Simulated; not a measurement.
C4H6OSi: single-point calculation

The run: single-point calculation of C4H6OSi, SMILES C=C1C=C([SiH3])O1. Method and program: RHF-CCSD(T), frozen core/def2-TZVPP.

The geometry comes from this level: PBE0-D4/def2-TZVP.

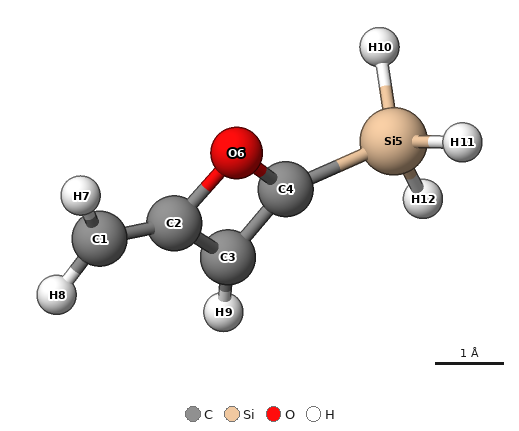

The input geometry (ball-and-stick view, seen at a tilt; atoms are numbered from 1 in the order of the input). Bond lengths as drawn: C–C 1.32 to 1.46 Å, C–H 1.08 Å, C–O 1.41 to 1.42 Å, C–Si 1.86 Å and H–Si 1.48 Å.

Input file
```yaml
crystal:
  periodic: [false, false, false]
  atoms:
    - {symbol: C, position_ang: [-1.972235, -0.888778, 1.596738]}
    - {symbol: C, position_ang: [-0.954838, -0.491561, 0.857267]}
    - {symbol: C, position_ang: [0.495695, -0.596398, 0.735342]}
    - {symbol: C, position_ang: [0.384492, 0.198093, -0.347915]}
    - {symbol: Si, position_ang: [1.447995, 0.994231, -1.651641]}
    - {symbol: O, position_ang: [-1.022208, 0.338526, -0.282987]}
    - {symbol: H, position_ang: [-2.981710, -0.581713, 1.356450]}
    - {symbol: H, position_ang: [-1.802440, -1.527430, 2.452489]}
    - {symbol: H, position_ang: [1.290637, -1.086445, 1.269609]}
    - {symbol: H, position_ang: [1.048694, 0.508134, -2.996047]}
    - {symbol: H, position_ang: [1.293361, 2.469442, -1.598242]}
    - {symbol: H, position_ang: [2.849556, 0.608899, -1.357164]}
basis:
  gaussian: {orbitals: def2-TZVPP}
correlation: {method: ccsd_t}
```

Machine: 4 threads of Arm Neoverse V1, 23 GiB of memory available, shared host.

Launched with:
```bash
dft run in.yaml --threads 4 --pin off --events-out ev --progress --plain --max-ram 10444MiB
```

Log
```
Functional definition: HF
  name "HF"
  cite "Fock, Z. Phys. 61, 126 (1930) doi:10.1007/BF01340294"
  parent pbe
  exchange = exact_x
  correlation = 0
1684 factors; integrals over basis functions are off by at most 8.6e-4 eV
mean field evaluation 1: about -14111.7468 eV, gradient 3.6e1 eV
mean field evaluation 2: about -14112.1543 eV, gradient 3.6e1 eV
mean field evaluation 4: about -14116.0483 eV, gradient 5.3e0 eV
mean field evaluation 8: about -14116.1368 eV, gradient 3.8e-1 eV
mean field evaluation 16: about -14116.1379 eV, gradient 1.6e-6 eV
mean field -14116.13790528 eV, -518.7584997571 hartree, gradient 1.6e-6 eV, S^2 0.000000; 0 other end points of the search recorded, 0 dependent functions left out; unrestricted orbitals would lower it
10 core orbitals not correlated: weight in the atoms' cores, before any rotation towards them, 1.000 or more for the frozen orbitals, at most 0.000 for the correlated occupied ones
reference -14116.13790528 eV, -518.7584997571 hartree; 16, 16 occupied and 255, 255 virtual orbitals, 1684 factors
second order -26.71575925 eV of doubles, -0.00000000 eV of singles
cycle   1  -26.82075813 eV  change   -1.0e-1 eV  update   1.3e-1
cycle   2  -27.58994537 eV  change   -7.7e-1 eV  update   4.3e-2
cycle   3  -27.79272538 eV  change   -2.0e-1 eV  update   2.3e-2
cycle   4  -27.77986777 eV  change    1.3e-2 eV  update   6.4e-3
cycle   5  -27.77876734 eV  change    1.1e-3 eV  update   3.4e-3
cycle   6  -27.78083605 eV  change   -2.1e-3 eV  update   1.1e-3
cycle   7  -27.78040077 eV  change    4.4e-4 eV  update   6.6e-4
cycle   8  -27.78016545 eV  change    2.4e-4 eV  update   2.9e-4
cycle   9  -27.78025766 eV  change   -9.2e-5 eV  update   1.4e-4
cycle  10  -27.78021411 eV  change    4.4e-5 eV  update   4.5e-5
cycle  11  -27.78022000 eV  change   -5.9e-6 eV  update   2.1e-5
```

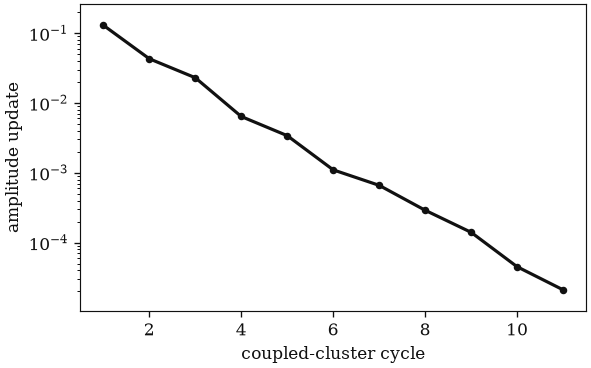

Convergence of the coupled-cluster equations: amplitude update against the coupled-cluster cycle. The residual falls at every step.

```
perturbative correction -1.34525623 eV, -0.0494372547 hartree
Total energy: -14145.26338151 eV, -519.8288412666 hartree
```

Results in brief

```tsv
quantity	value
outcome	converged
total energy	−14145.2634 eV
mean-field energy	−14116.1379 eV
CCSD correlation	−27.7802 eV
(T) correction	−1.3453 eV
T1 diagnostic	0.014
SCF solution under orbital rotations	stable within restricted orbitals
wall time	5.6 min (CPU time 22 min)
peak memory	8.2 GiB
```
